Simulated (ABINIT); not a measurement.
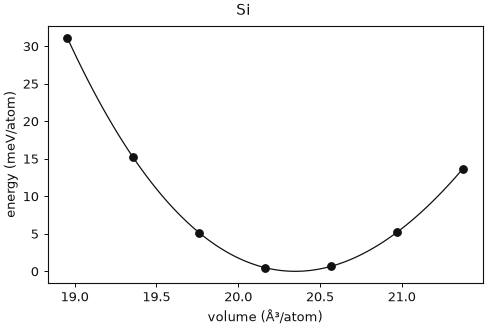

The picture above shows the energy against volume for Si, space group Fd-3m (No. 227).

The given structure:
```
CELL_PARAMETERS angstrom
0.00000 2.72185 2.72185
2.72185 0.00000 2.72185
2.72185 2.72185 0.00000
ATOMIC_POSITIONS crystal
Si 0.50000 0.50000 0.50000
Si 0.75000 0.75000 0.75000
```

Calculation (ABINIT 10.8.3): plane-wave DFT, no spin polarisation; energies at scaled volumes of the given cell, shape and fractions fixed, counted from the fit's minimum, third-order Birch-Murnaghan fit. Level: r2SCAN.

k mesh 8×8×8; occupations Fermi–Dirac; smearing width 0.05 eV; potentials PseudoDojo NC SR PBE v0.4.1 standard; wave cutoff 598.7 eV.

From this curve and the settings, what does the calculation give for the pressure at the same points?

The pressure falls from 7.61 GPa at volume 18.95 Å³/atom to −4.10 GPa at 21.37 Å³/atom, and changes sign near 20.35 Å³/atom.

```json
{"volume (Å³/atom)": "18.95", "pressure (GPa)": "7.61"}
{"volume (Å³/atom)": "19.36", "pressure (GPa)": "5.12"}
{"volume (Å³/atom)": "19.76", "pressure (GPa)": "2.88"}
{"volume (Å³/atom)": "20.16", "pressure (GPa)": "0.86"}
{"volume (Å³/atom)": "20.57", "pressure (GPa)": "-0.97"}
{"volume (Å³/atom)": "20.97", "pressure (GPa)": "-2.61"}
{"volume (Å³/atom)": "21.37", "pressure (GPa)": "-4.10"}
```

Caveats: meta gga on model core; meta gga on norm conserving file of another functional; pressures at fixed basis lie under the slope of the energies.

Timing: the r2SCAN equation of state behind this (2 atoms in its input) took 2.6 min (wall time) on 4 MPI ranks of Arm Neoverse V1. The command was `mpirun --bind-to none -np 4 abinit run.abi > log 2>&1`. The host was shared with other jobs.
